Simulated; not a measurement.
# H interstitial in Al₂ZnS₄: how the atoms around it move

An H interstitial in Al₂ZnS₄, a crystal with space group Fd3̄m: neutral, in a supercell of 57 atoms whose total spin moment was set to 1 μB. The atoms were relaxed with PBEsol.

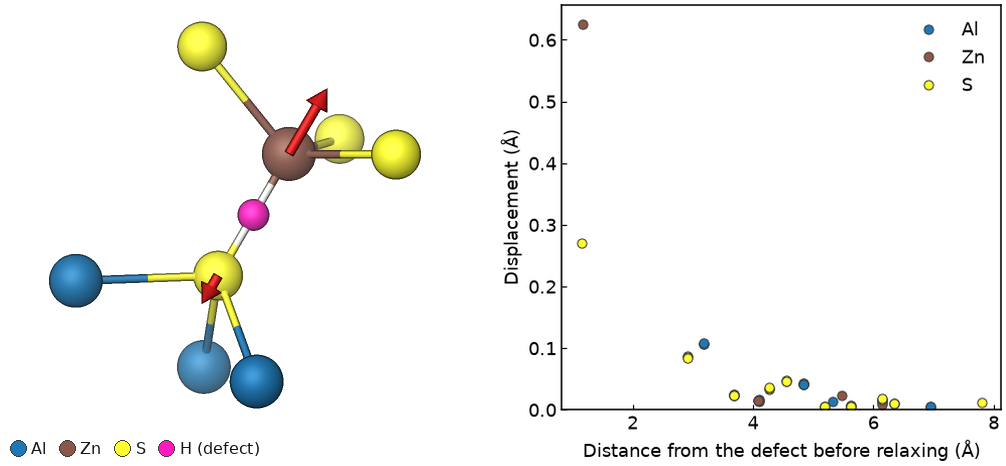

Left: the surroundings of the defect before relaxing, with arrows 2 times as long as the displacements. Right: how far each other atom moves.

The nearest neighbours of the H atom are one S and one Zn. Their distance from it grows from 1.16 to 1.61 Å on average. They don't all do so alike: afterwards they lie between 1.48 and 1.74 Å away. The largest displacement of another atom is 0.63 Å; beyond 5.0 Å, half the shortest distance between a defect and its periodic image, no atom moves by more than 0.03 Å.

Run time: 84 s on 4 threads of Arm Neoverse V2, shared host (relaxation of atoms, PBEsol, spin-polarised, Al16Zn8HS32, 57 atoms, k-mesh 1×1×1, cutoff 420 eV).
